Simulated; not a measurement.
# Spin-resolved density of states of GaCo

GaCo (space group Pm3̄m, No. 221); a = 2.878 Å. Calculated with the r²SCAN functional (a plane-wave cutoff of 500 eV and 14 × 14 × 14 k-points); the density of states was taken on 22 × 22 × 22 k-points. Moments: Co 0.6 μB, on a single atom of the cell; whether another order lies lower isn't shown here.

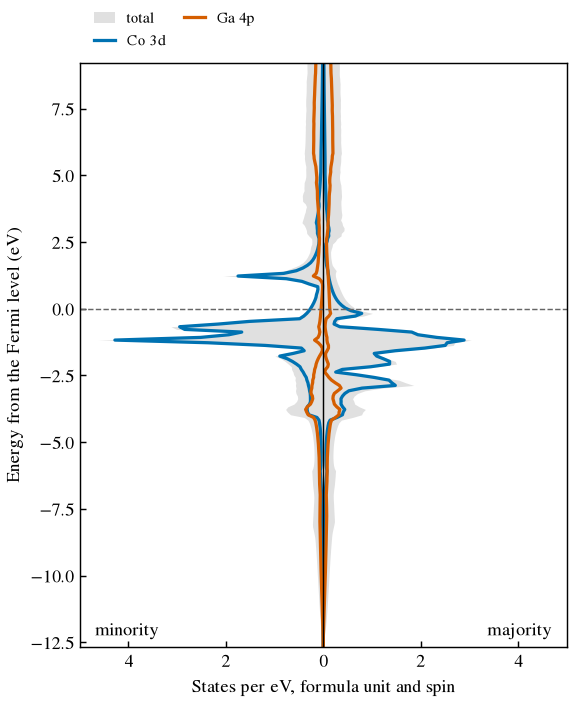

Filled majority states outnumber filled minority ones by 0.44 per formula unit: that is the net spin moment in μB. At the Fermi level the two spins have 0.68 (majority) and 0.33 (minority) states per eV and formula unit. Majority states prevail there. Averaged over filled and empty states, the Co 3d states of the two spins are centred at −1.39 and −0.65 eV, an exchange splitting of 0.74 eV. r²SCAN tends to exaggerate moments in metals, and gives one to some in which none is measured.

Cost of the run (SCF, bands and DOS, r2SCAN, spin-polarised, GaCo, 2 atoms, k-mesh 14×14×14, cutoff 500 eV, dense mesh 22×22×22): 30 s of wall time on 2 threads of Arm Neoverse V2, shared host.
